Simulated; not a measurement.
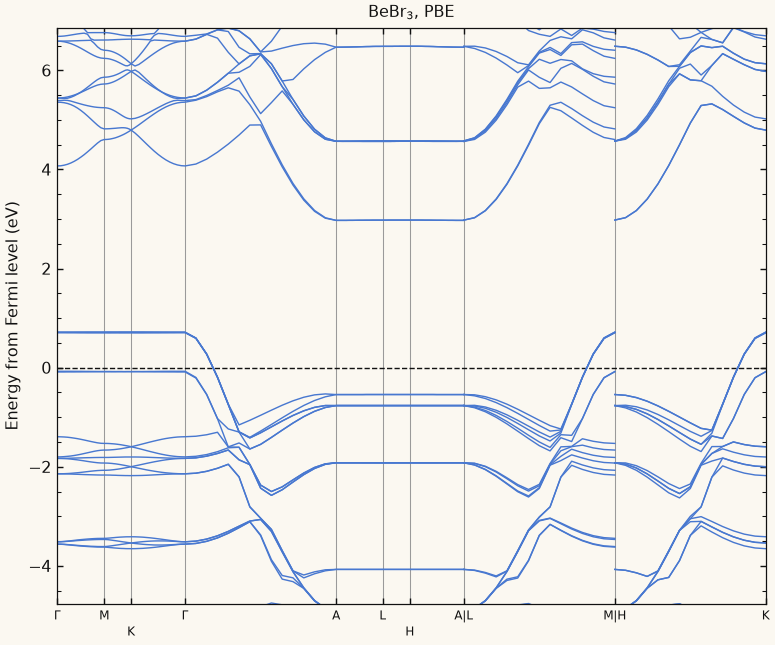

Band structure. Energies are counted from the Fermi level.

Question: What lattice type does the k path imply?

Answer: A hexagonal (primitive) lattice: the path Γ–M–K–Γ–A–L–H–A|L–M|H–K runs through the special points of its Brillouin zone.

The material is BeBr₃, space group P6_3/mmc, 8 atoms in the cell.

Computed with an electronic-structure code: DFT PBE, scalar-relativistic, plane waves, PAW, no spin polarisation, 6×6×12 k mesh, 420 eV cutoff.

Question: Is there a gap at the Fermi level?

Answer: A metal: 4 bands cross the Fermi level along this path.

Question: Which levels at Γ lie nearest to the Fermi level?

Answer: At Γ the nearest levels lie 0.07 eV below and 0.71 eV above the Fermi level.

The structure is an invented one, so it need not be a known or stable phase.

Time and hardware: the PBE single point behind this (8 atoms in its input) took 1.9 min of wall time on one thread of Intel Xeon 6975P-C (Granite Rapids), with a peak memory of 1.3 GiB. The host was shared with other jobs. The program was a development build.
